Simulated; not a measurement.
**Geometry relaxation of Al9ZnGa8N18 (part 1 of 4)**

System: Al9ZnGa8N18 (defect cell, 36 atoms in the cell).
Method: DFT PBE, scalar-relativistic, plane waves, PAW, spin-polarised.

The structure derives from a Materials Project entry. It belongs to a series of runs on one base structure; here: Zn on a Ga site (c), charge +0, atoms relaxed at the host's cell.

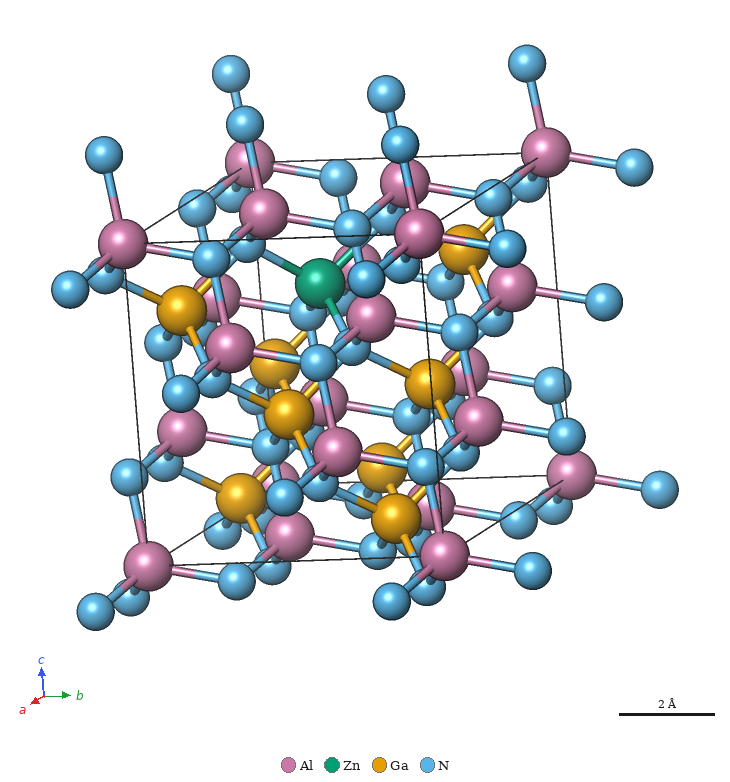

Figure 1. The input geometry (ball-and-stick view of the cell of the calculation, seen slightly off an axis; bonded neighbours outside the cell are drawn too). An atom can appear more than once, as a periodic image.

Input
```yaml
crystal:
  lattice:
    - [4.7583312058, 2.7472238025, 5.1427755772]
    - [-4.7583312058, 2.7472238026, 5.1427755772]
    - [-1.0e-10, -5.4944476051, 5.1427755772]
  atoms:
    - { symbol: Al, position: [0.666431796, 0.666431796, 0.666431796] }
    - { symbol: Al, position: [0.666431796, 0.9997651293, 0.3330984626] }
    - { symbol: Al, position: [0.9997651293, 0.3330984626, 0.666431796] }
    - { symbol: Al, position: [0.666431796, 0.3330984626, 0.9997651293] }
    - { symbol: Al, position: [0.9997651293, 0.666431796, 0.3330984626] }
    - { symbol: Al, position: [0.3330984626, 0.9997651293, 0.666431796] }
    - { symbol: Al, position: [0.9997651293, 0.9997651293, 0.9997651293] }
    - { symbol: Al, position: [0.3330984626, 0.3330984626, 0.3330984626] }
    - { symbol: Al, position: [0.3330984626, 0.666431796, 0.9997651293] }
    - { symbol: Zn, position: [0.3936425145, 0.3806227547, 0.7123698487], spin: 0.2 }
    - { symbol: Ga, position: [0.3879792369, 0.7213125703, 0.3879792369] }
    - { symbol: Ga, position: [0.7213125703, 0.0546459036, 0.7213125703] }
    - { symbol: Ga, position: [0.3879792369, 0.0546459036, 0.0546459036] }
    - { symbol: Ga, position: [0.7213125703, 0.3879792369, 0.3879792369] }
    - { symbol: Ga, position: [0.0546459036, 0.7213125703, 0.7213125703] }
    - { symbol: Ga, position: [0.7213125703, 0.7213125703, 0.0546459036] }
    - { symbol: Ga, position: [0.0546459036, 0.0546459036, 0.3879792369] }
    - { symbol: Ga, position: [0.0546459036, 0.3879792369, 0.0546459036] }
    - { symbol: "N", position: [0.2525392403, 0.2682784571, 0.5901760536], spin: 0.2 }
    - { symbol: "N", position: [0.2594433652, 0.5927766985, 0.2594433652] }
    - { symbol: "N", position: [0.5927766985, 0.9261100319, 0.5927766985] }
    - { symbol: "N", position: [0.2594433652, 0.9261100319, 0.9261100319] }
    - { symbol: "N", position: [0.5927766985, 0.2594433652, 0.2594433652] }
    - { symbol: "N", position: [0.9261100319, 0.5927766985, 0.5927766985] }
    - { symbol: "N", position: [0.5927766985, 0.5927766985, 0.9261100319] }
    - { symbol: "N", position: [0.9261100319, 0.9261100319, 0.2594433652] }
    - { symbol: "N", position: [0.9261100319, 0.2594433652, 0.9261100319] }
    - { symbol: "N", position: [0.5467178937, 0.539952097, 0.5488765853], spin: 0.2 }
    - { symbol: "N", position: [0.542723383, 0.8760567163, 0.2093900497] }
    - { symbol: "N", position: [0.8760567163, 0.2093900497, 0.542723383] }
    - { symbol: "N", position: [0.5360371641, 0.2083967417, 0.8766843874], spin: 0.2 }
    - { symbol: "N", position: [0.8760567163, 0.542723383, 0.2093900497] }
    - { symbol: "N", position: [0.2093900497, 0.8760567163, 0.542723383] }
    - { symbol: "N", position: [0.8760567163, 0.8760567163, 0.8760567163] }
    - { symbol: "N", position: [0.2093900497, 0.2093900497, 0.2093900497] }
    - { symbol: "N", position: [0.2152053319, 0.5462157956, 0.8696471625], spin: 0.2 }
  host:
    lattice:
      - [3.1722208039, 0.0, 0.0]
      - [-1.5861104019, 2.7472238026, 0.0]
      - [0.0, 0.0, 5.1427755772]
    atoms:
      - { symbol: Al, position: [0.0, 0.0, 0.9992953879] }
      - { symbol: Ga, position: [0.6666666667, 0.3333333333, 0.4972710442] }
      - { symbol: "N", position: [0.6666666667, 0.3333333333, 0.1116634289] }
      - { symbol: "N", position: [0.0, 0.0, 0.628170149] }
basis:
  ecutwfc: 420
  xc_grid: 2
kpoints:
  mp_grid: { grid: [2, 2, 2], shift: [0.5, 0.5, 0.5] }
hamiltonian:
  xc: pbe
scf:
  occupations: { method: gaussian, width: 0.01 }
output:
  forces: true
  stress: false
  eigenvalues: true
  populations: true
  charged_corrections:
    defect_position: [0.38797924, 0.38797924, 0.72131257]
    epsilon: [[9.311, 0.0, 0.0], [0.0, 9.311, 0.0], [0.0, 0.0, 10.5141]]
  write_density: true
  write_potential: true
  elf: true
  volumetric_format: npy
magnetization:
  spin_polarized: true
relax:
  adjacent_minimum: "off"
  f_tol: 0.025
  max_steps: 45
```

Machine: 4 threads of Intel Xeon (Granite Rapids), 32 GiB of memory available, shared host.

Command:
```bash
dft run input.yaml --threads 4 --pin off --max-ram 10240MiB --backend cpu --events-out ev --progress --plain --runs-dir out
```

What the program printed
```
Engine: dft, x86_64-unknown-linux-gnu
Pseudopotentials: kind: paw
Pseudopotential: Al, paw, valence charge 3, recommended cutoff 420 eV (normal), Al.paw
Pseudopotential: Zn, paw, valence charge 12, recommended cutoff 420 eV (normal), Zn.paw
Pseudopotential: Ga, paw, valence charge 13, recommended cutoff 420 eV (normal), Ga.paw
Pseudopotential: N, paw, valence charge 5, recommended cutoff 420 eV (normal), N.paw
Functional definition: PBE
  parameter kappa = 0.804
  parameter beta = 0.06672455060314922
  exchange = pbe_x(kappa = kappa, mu = beta*pi^2/3)
  correlation = pbe_c(beta = beta)
Crystal: 36 atoms, lattice volume = 403.364 Å³
Basis set: ecut = 420 eV, 7913 PW (Γ), exchange–correlation on 108×108×108 points (8 copies of the dense FFT grid, shifted against one another)
Bands: 153, of which v1, the nominal top of the filled ones, is band 117 counted from 1 (116 counted from 0)
Symmetry: 1 space group operations
Space group: P1 (ITA 1), of the structure as read, at distance tolerance 7.4e-5 Å
Magnetic group: BNS 1.1 (UNI 1), of the structure as read, at distance tolerance 7.4e-5 Å
k-points: 4 of 8 (time reversal used)
Non-local potential: Al, projectors of the file, l = 0: 2, l = 1: 2, l = 2: 1
Non-local potential: Zn, projectors of the file, l = 0: 2, l = 1: 2, l = 2: 3, l = 3: 1
Non-local potential: Ga, projectors of the file, l = 0: 2, l = 1: 2, l = 2: 3, l = 3: 1
Non-local potential: N, projectors of the file, l = 0: 2, l = 1: 2, l = 2: 1
PAW form: soft (Blöchl's): semilocal exchange-correlation on the pseudo side does not see the compensation charge
PAW one-centre angular grid: Al, 110 points (default); XC on 64 Gauss nodes
PAW one-centre angular grid: Zn, 590 points (default); XC on 64 Gauss nodes
PAW one-centre angular grid: Ga, 590 points (default); XC on 64 Gauss nodes
PAW one-centre angular grid: N, 110 points (default); XC on 64 Gauss nodes
Initial density: superposition of atomic densities (chi_scale 0.1, normalization cell, long waves kept (reshape's long-wave potential 0.15 eV rms))
Starting moments: Σ|m| = 1 μB on 5 of 36 sites
Initial wavefunctions: pseudopotential atomic-orbital guess
Functional: x = pbe(κ = 0.804, μ = 0.2195149727645171), c = pbe(β = 0.06672455060314922)
SCF iter   1: F=—  HF=-45378.737035 eV  |F-HF|=—  |Δ(HF+E_count)|=         —  Δρ=5.82e-2 (↑5.82e-2 ↓5.80e-2)  dr2=5.70e1  dr2_m=7.97e-2  M=1.000 μB ∫|m|=1.047 μB  β_m=0.30  ethr=3.10e-3  ⟨swp⟩=6.0  Hψ=4728  notcnv=0  defer=1
preconditioner: auto → Resta (q_TF=auto, 2.490 Å⁻¹)  ε∞=4.1  [insulator: Δε(μ)=0.058 eV  Ē_g=15.926 eV  σ=0.010 eV  W_gap=1.00  n_scr=94 (ndim 8)  ℏωp=28.2 eV  f_vac=0.000  D(μ)=0.01/eV (n_scr^D=0)  ε∞_Penn≈4.1]
spin=Collinear: Resta preconditioning applied to the charge; magnetization (m = ρ↑ − ρ↓) channel mixes plain (no charge-response kernel on spin).
SCF iter   2: F=—  HF=-45366.561015 eV  |F-HF|=—  |Δ(HF+E_count)|=    1.22e1  Δρ=3.15e-2 (↑3.15e-2 ↓3.12e-2)  dr2=1.56e1  dr2_m=3.05e-2  M=1.000 μB ∫|m|=1.049 μB  β_m=0.30  ethr=3.10e-3  ⟨swp⟩=2.0  Hψ=2102  notcnv=0  defer=236
SCF iter   3: F=—  HF=-45362.680179 eV  |F-HF|=—  |Δ(HF+E_count)|=    3.88e0  Δρ=1.53e-2 (↑1.52e-2 ↓1.53e-2)  dr2=2.07e0  dr2_m=1.61e-2  M=1.000 μB ∫|m|=1.056 μB  β_m=0.30  ethr=3.10e-3  ⟨swp⟩=3.8  Hψ=1982  notcnv=0  defer=236
SCF iter   4: F=—  HF=-45362.352954 eV  |F-HF|=—  |Δ(HF+E_count)|=   3.27e-1  Δρ=4.43e-3 (↑3.69e-3 ↓4.43e-3)  dr2=1.62e-1  dr2_m=1.03e-2  M=1.000 μB ∫|m|=1.062 μB  β_m=0.30  ethr=8.86e-4  ⟨swp⟩=2.0  Hψ=1456  notcnv=0  defer=242
SCF iter   5: F=—  HF=-45362.378128 eV  |F-HF|=—  |Δ(HF+E_count)|=   2.52e-2  Δρ=2.84e-3 (↑2.43e-3 ↓2.84e-3)  dr2=4.67e-2  dr2_m=6.90e-3  M=1.000 μB ∫|m|=1.068 μB  β_m=0.30  ethr=6.94e-5  ⟨swp⟩=3.2  Hψ=1952  notcnv=0  defer=242
SCF iter   6: F=—  HF=-45362.393614 eV  |F-HF|=—  |Δ(HF+E_count)|=   1.55e-2  Δρ=1.85e-3 (↑1.85e-3 ↓1.70e-3)  dr2=1.71e-2  dr2_m=2.51e-3  M=1.000 μB ∫|m|=1.071 μB  β_m=0.30  ethr=2.00e-5  ⟨swp⟩=2.4  Hψ=1393  notcnv=0  defer=242
SCF iter   7: F=—  HF=-45362.404101 eV  |F-HF|=—  |Δ(HF+E_count)|=   1.05e-2  Δρ=9.07e-4 (↑9.07e-4 ↓7.58e-4)  dr2=3.65e-3  dr2_m=1.47e-3  M=1.000 μB ∫|m|=1.076 μB  β_m=0.30  ethr=7.35e-6  ⟨swp⟩=2.2  Hψ=1580  notcnv=0  defer=242
Mixer restart at iter 7: flushing history
spin-set hold released at iteration 7 (site moments contracting): the magnetisation degrees of freedom join the quasi-Newton model from the next iteration; the mixer history was flushed
SCF iter   8: F=—  HF=-45362.402840 eV  |F-HF|=—  |Δ(HF+E_count)|=   1.26e-3  Δρ=8.52e-4 (↑6.47e-4 ↓8.52e-4)  dr2=2.50e-3  dr2_m=1.40e-3  M=1.000 μB ∫|m|=1.079 μB  β_m=0.48  ethr=1.57e-6  ⟨swp⟩=1.6  Hψ=1240  notcnv=0  defer=242
SCF iter   9: F=—  HF=-45362.404149 eV  |F-HF|=—  |Δ(HF+E_count)|=   1.31e-3  Δρ=4.32e-4 (↑4.32e-4 ↓4.24e-4)  dr2=1.23e-3  dr2_m=3.63e-4  M=1.000 μB ∫|m|=1.084 μB  β_m=0.60  ethr=1.07e-6  ⟨swp⟩=2.1  Hψ=1687  notcnv=0  defer=242
SCF iter  10: F=—  HF=-45362.405252 eV  |F-HF|=—  |Δ(HF+E_count)|=   1.10e-3  Δρ=2.86e-4 (↑1.21e-4 ↓2.86e-4)  dr2=5.53e-4  dr2_m=8.24e-5  M=1.000 μB ∫|m|=1.091 μB  β_m=0.56  ethr=5.28e-7  ⟨swp⟩=2.0  Hψ=1964  notcnv=0  defer=242
SCF iter  11: F=—  HF=-45362.405276 eV  |F-HF|=—  |Δ(HF+E_count)|=   2.39e-5  Δρ=1.19e-4 (↑4.41e-5 ↓1.19e-4)  dr2=8.43e-5  dr2_m=1.58e-5  M=1.000 μB ∫|m|=1.093 μB  β_m=0.77  ethr=2.37e-7  ⟨swp⟩=2.0  Hψ=1226  notcnv=0  defer=242
SCF iter  12: F=—  HF=-45362.405288 eV  |F-HF|=—  |Δ(HF+E_count)|=   1.22e-5  Δρ=3.10e-5 (↑2.04e-5 ↓3.10e-5)  dr2=1.02e-5  dr2_m=5.47e-7  M=1.000 μB ∫|m|=1.093 μB  β_m=0.66  ethr=6.71e-9  ⟨swp⟩=16.6  Hψ=10472  notcnv=0
SCF iter  13: F=—  HF=-45362.405287 eV  |F-HF|=—  |Δ(HF+E_count)|=   1.33e-6  Δρ=1.05e-5 (↑7.23e-6 ↓1.05e-5)  dr2=8.00e-7  dr2_m=6.39e-8  M=1.000 μB ∫|m|=1.094 μB  β_m=0.73  ethr=4.36e-9  ⟨swp⟩=9.8  Hψ=8366  notcnv=0
SCF iter  14: F=-45362.405287 eV  HF=-45362.405287 eV  |F-HF|=2.94e-7  |Δ(HF+E_count)|=   1.69e-7  Δρ=5.13e-6 (↑3.43e-6 ↓5.13e-6)  dr2=2.09e-7  dr2_m=1.28e-8  M=1.000 μB ∫|m|=1.094 μB  ethr=3.43e-10  ⟨swp⟩=8.1  Hψ=7072  notcnv=0
SCF 1 converged in 14 iterations: F = -45362.405287 eV  dr2 = 2.09e-7
  greatest PAW one-centre occupation: 0.995 electrons in one spin orbital (limit 2), on the Ga atom at site 12 (counted from 0), in its partial waves of l = 2
relax step   1: F+E_penalty+E_count = -45362.40528703 eV  Δ(F+E_penalty+E_count) = +0.000e0 eV  max|allowed force component| = 1.594e0 eV/Å  Δτ_max = 0.0000 Å  (14 SCF iters, dr2 threshold 1.56e-5 eV, accepted)
Initial density: handed on by an earlier stage of this run
Starting moments: Σ|m| = 1 μB on 5 of 36 sites; this step starts from the density that it was given
Initial wavefunctions: those handed on with the density
iter 1 solved again at ethr=1.55e-5 eV; its pass at ethr=3.10e-3 eV (dr2=3.62e-2 eV) is discarded
SCF iter   1: F=—  HF=-45362.654748 eV  |F-HF|=—  |Δ(HF+E_count)|=         —  Δρ=2.17e-3 (↑1.45e-3 ↓2.17e-3)  dr2=3.79e-2  dr2_m=2.27e-3  M=1.000 μB ∫|m|=1.094 μB  β_m=0.30  ethr=1.55e-5  ⟨swp⟩=2.0  Hψ=3254  notcnv=0  defer=244
preconditioner: auto → Resta (q_TF=auto, 2.490 Å⁻¹)  ε∞=4.5  [insulator: Δε(μ)=0.014 eV  Ē_g=15.126 eV  σ=0.010 eV  W_gap=0.68  n_scr=94 (ndim 8)  ℏωp=28.2 eV  f_vac=0.000  D(μ)=19.27/eV (n_scr^D=190)  ε∞_Penn≈4.5]
spin=Collinear: Resta preconditioning applied to the charge; magnetization (m = ρ↑ − ρ↓) channel mixes plain (no charge-response kernel on spin).
SCF iter   2: F=—  HF=-45362.649391 eV  |F-HF|=—  |Δ(HF+E_count)|=   5.36e-3  Δρ=1.41e-3 (↑1.02e-3 ↓1.41e-3)  dr2=1.75e-2  dr2_m=1.04e-3  M=1.000 μB ∫|m|=1.094 μB  β_m=0.54  ethr=1.55e-5  ⟨swp⟩=2.0  Hψ=1038  notcnv=0  defer=244
SCF iter   3: F=—  HF=-45362.646805 eV  |F-HF|=—  |Δ(HF+E_count)|=   2.59e-3  Δρ=1.85e-3 (↑4.29e-4 ↓1.85e-3)  dr2=2.49e-2  dr2_m=2.46e-3  M=1.000 μB ∫|m|=1.095 μB  β_m=0.42  ethr=7.52e-6  ⟨swp⟩=2.5  Hψ=1929  notcnv=0  defer=244
SCF iter   4: F=—  HF=-45362.645101 eV  |F-HF|=—  |Δ(HF+E_count)|=   1.70e-3  Δρ=3.35e-4 (↑1.62e-4 ↓3.35e-4)  dr2=9.33e-4  dr2_m=6.74e-5  M=1.000 μB ∫|m|=1.096 μB  β_m=0.41  ethr=7.52e-6  ⟨swp⟩=2.4  Hψ=1282  notcnv=0  defer=244
SCF iter   5: F=—  HF=-45362.645033 eV  |F-HF|=—  |Δ(HF+E_count)|=   6.76e-5  Δρ=1.26e-4 (↑9.81e-5 ↓1.26e-4)  dr2=1.29e-4  dr2_m=7.72e-6  M=1.000 μB ∫|m|=1.096 μB  β_m=0.57  ethr=4.00e-7  ⟨swp⟩=2.0  Hψ=1476  notcnv=0  defer=244
iter 6 did not close the SCF: its close was put off for a magnetic moment that had not settled (scf_convergence_deferred on its scf_iter line)
SCF iter   6: F=-45362.645027 eV  HF=-45362.645038 eV  |F-HF|=1.11e-5  |Δ(HF+E_count)|=   4.67e-6  Δρ=3.80e-5 (↑3.80e-5 ↓3.68e-5)  dr2=1.84e-5  dr2_m=4.53e-7  M=1.000 μB ∫|m|=1.096 μB  β_m=0.56  ethr=4.29e-8  ⟨swp⟩=17.1  Hψ=10197  notcnv=0
SCF iter   7: F=-45362.645036 eV  HF=-45362.645037 eV  |F-HF|=1.35e-6  |Δ(HF+E_count)|=   1.14e-6  Δρ=2.06e-5 (↑1.15e-5 ↓2.06e-5)  dr2=3.09e-6  dr2_m=1.92e-7  M=1.000 μB ∫|m|=1.096 μB  ethr=7.89e-9  ⟨swp⟩=7.9  Hψ=8239  notcnv=0
SCF 2 converged in 7 iterations: F = -45362.645036 eV  dr2 = 3.09e-6
[... from here on the iterations of each SCF are left out, up to the last one ...]
relax step   2: F+E_penalty+E_count = -45362.64503555 eV  Δ(F+E_penalty+E_count) = -2.397e-1 eV  max|allowed force component| = 9.048e-1 eV/Å  Δτ_max = 0.0558 Å  (7 SCF iters, dr2 threshold 1.00e-4 eV, accepted)
preconditioner: auto → Kerker (q_TF=auto, 2.490 Å⁻¹)  [metal: Δε(μ)=0.005 eV  Ē_g=15.135 eV  σ=0.010 eV  W_gap=0.29  n_scr=94 (ndim 8)  ℏωp=28.2 eV  f_vac=0.000  D(μ)=30.46/eV (n_scr^D=336)]
spin=Collinear: Kerker preconditioning applied to the charge; magnetization (m = ρ↑ − ρ↓) channel mixes plain (no charge-response kernel on spin).
preconditioner: auto → Resta (q_TF=auto, 2.490 Å⁻¹)  ε∞=4.5  [insulator: Δε(μ)=0.066 eV  Ē_g=15.117 eV  σ=0.010 eV  W_gap=0.58  n_scr=94 (ndim 8)  ℏωp=28.2 eV  f_vac=0.000  D(μ)=37.37/eV (n_scr^D=450)  ε∞_Penn≈4.5]
spin=Collinear: Resta preconditioning applied to the charge; magnetization (m = ρ↑ − ρ↓) channel mixes plain (no charge-response kernel on spin).
SCF 3 converged in 9 iterations: F = -45362.756557 eV  dr2 = 4.44e-7
relax step   3: F+E_penalty+E_count = -45362.75655694 eV  Δ(F+E_penalty+E_count) = -1.115e-1 eV  max|allowed force component| = 7.807e-2 eV/Å  Δτ_max = 0.0559 Å  (9 SCF iters, dr2 threshold 5.12e-5 eV, accepted)
preconditioner: auto → Resta (q_TF=auto, 2.490 Å⁻¹)  ε∞=4.5  [insulator: Δε(μ)=0.066 eV  Ē_g=15.108 eV  σ=0.010 eV  W_gap=0.56  n_scr=94 (ndim 8)  ℏωp=28.2 eV  f_vac=0.000  D(μ)=36.44/eV (n_scr^D=438)  ε∞_Penn≈4.5]
spin=Collinear: Resta preconditioning applied to the charge; magnetization (m = ρ↑ − ρ↓) channel mixes plain (no charge-response kernel on spin).
SCF 4 converged in 10 iterations: F = -45362.759296 eV  dr2 = 4.66e-9
relax step   4: F+E_penalty+E_count = -45362.75929635 eV  Δ(F+E_penalty+E_count) = -2.739e-3 eV  max|allowed force component| = 3.619e-2 eV/Å  Δτ_max = 0.0091 Å  (10 SCF iters, accepted)
SCF iter   1: F=—  HF=-45362.760455 eV  |F-HF|=—  |Δ(HF+E_count)|=         —  Δρ=7.09e-4 (↑2.04e-4 ↓7.09e-4)  dr2=2.87e-3  dr2_m=4.17e-4  M=1.000 μB ∫|m|=1.099 μB  β_m=0.30  ethr=6.03e-6  ⟨swp⟩=2.0  Hψ=1796  notcnv=0  defer=244
preconditioner: auto → Resta (q_TF=auto, 2.490 Å⁻¹)  ε∞=4.5  [insulator: Δε(μ)=0.077 eV  Ē_g=15.108 eV  σ=0.010 eV  W_gap=0.62  n_scr=94 (ndim 8)  ℏωp=28.2 eV  f_vac=0.000  D(μ)=38.03/eV (n_scr^D=462)  ε∞_Penn≈4.5]
spin=Collinear: Resta preconditioning applied to the charge; magnetization (m = ρ↑ − ρ↓) channel mixes plain (no charge-response kernel on spin).
SCF iter   2: F=—  HF=-45362.760354 eV  |F-HF|=—  |Δ(HF+E_count)|=   1.01e-4  Δρ=3.82e-4 (↑1.74e-4 ↓3.82e-4)  dr2=1.29e-3  dr2_m=7.22e-5  M=1.000 μB ∫|m|=1.099 μB  β_m=0.25  ethr=1.23e-6  ⟨swp⟩=1.5  Hψ=1420  notcnv=0  defer=244
SCF iter   3: F=—  HF=-45362.760277 eV  |F-HF|=—  |Δ(HF+E_count)|=   7.70e-5  Δρ=1.79e-4 (↑1.22e-4 ↓1.79e-4)  dr2=1.32e-4  dr2_m=2.53e-5  M=1.000 μB ∫|m|=1.099 μB  β_m=0.44  ethr=5.54e-7  ⟨swp⟩=1.6  Hψ=1002  notcnv=0  defer=244
SCF iter   4: F=—  HF=-45362.760263 eV  |F-HF|=—  |Δ(HF+E_count)|=   1.44e-5  Δρ=7.50e-5 (↑3.04e-5 ↓7.50e-5)  dr2=2.58e-5  dr2_m=6.22e-6  M=1.000 μB ∫|m|=1.099 μB  β_m=0.46  ethr=5.67e-8  ⟨swp⟩=2.4  Hψ=1949  notcnv=0  defer=244
SCF iter   5: F=—  HF=-45362.759620 eV  |F-HF|=—  |Δ(HF+E_count)|=   6.43e-4  Δρ=5.44e-5 (↑1.30e-5 ↓5.44e-5)  dr2=1.93e-5  dr2_m=2.77e-6  M=1.000 μB ∫|m|=1.099 μB  β_m=0.39  ethr=1.11e-8  ⟨swp⟩=2.5  Hψ=1873  notcnv=0  defer=244
SCF iter   6: F=—  HF=-45362.759619 eV  |F-HF|=—  |Δ(HF+E_count)|=   5.79e-7  Δρ=2.50e-5 (↑9.55e-6 ↓2.50e-5)  dr2=3.40e-6  dr2_m=7.59e-7  M=1.000 μB ∫|m|=1.099 μB  β_m=0.49  ethr=8.27e-9  ⟨swp⟩=1.8  Hψ=1003  notcnv=0  defer=244
SCF iter   7: F=—  HF=-45362.759619 eV  |F-HF|=—  |Δ(HF+E_count)|=   2.33e-8  Δρ=6.46e-6 (↑2.22e-6 ↓6.46e-6)  dr2=2.28e-7  dr2_m=5.12e-8  M=1.000 μB ∫|m|=1.099 μB  β_m=0.51  ethr=1.46e-9  ⟨swp⟩=2.1  Hψ=1665  notcnv=0  defer=244
iter 8 did not close the SCF: its close was put off for a magnetic moment that had not settled (scf_convergence_deferred on its scf_iter line)
SCF iter   8: F=-45362.759619 eV  HF=-45362.759619 eV  |F-HF|=7.31e-9  |Δ(HF+E_count)|=   4.34e-9  Δρ=2.28e-6 (↑1.27e-6 ↓2.28e-6)  dr2=3.25e-8  dr2_m=6.71e-9  M=1.000 μB ∫|m|=1.099 μB  β_m=0.65  ethr=4.29e-11  ⟨swp⟩=13.0  Hψ=7611  notcnv=0
iter 9 did not close the SCF: its close was put off for a magnetic moment that had not settled (scf_convergence_deferred on its scf_iter line)
SCF iter   9: F=-45362.759619 eV  HF=-45362.759619 eV  |F-HF|=8.25e-9  |Δ(HF+E_count)|=   1.37e-8  Δρ=8.66e-7 (↑6.26e-7 ↓8.66e-7)  dr2=6.47e-9  dr2_m=3.43e-10  M=1.000 μB ∫|m|=1.099 μB  β_m=0.56  ethr=1.39e-11  ⟨swp⟩=5.0  Hψ=5997  notcnv=0
SCF iter  10: F=-45362.759619 eV  HF=-45362.759619 eV  |F-HF|=1.96e-10  |Δ(HF+E_count)|=   1.45e-9  Δρ=2.57e-7 (↑1.84e-7 ↓2.57e-7)  dr2=5.44e-10  dr2_m=2.69e-11  M=1.000 μB ∫|m|=1.099 μB  ethr=2.78e-12  ⟨swp⟩=4.0  Hψ=5505  notcnv=0
SCF 5 converged in 10 iterations: F = -45362.759619 eV  dr2 = 5.44e-10
relax step   5: F+E_penalty+E_count = -45362.75961908 eV  Δ(F+E_penalty+E_count) = -3.227e-4 eV  max|allowed force component| = 1.254e-2 eV/Å  Δτ_max = 0.0030 Å  (10 SCF iters, accepted)
```

The PBE relaxation behind this (36 atoms in its input) took 67 s (wall time) on 4 threads of Intel Xeon 6975P-C (Granite Rapids). The machine was shared, so the time is rough. The program was a development build.
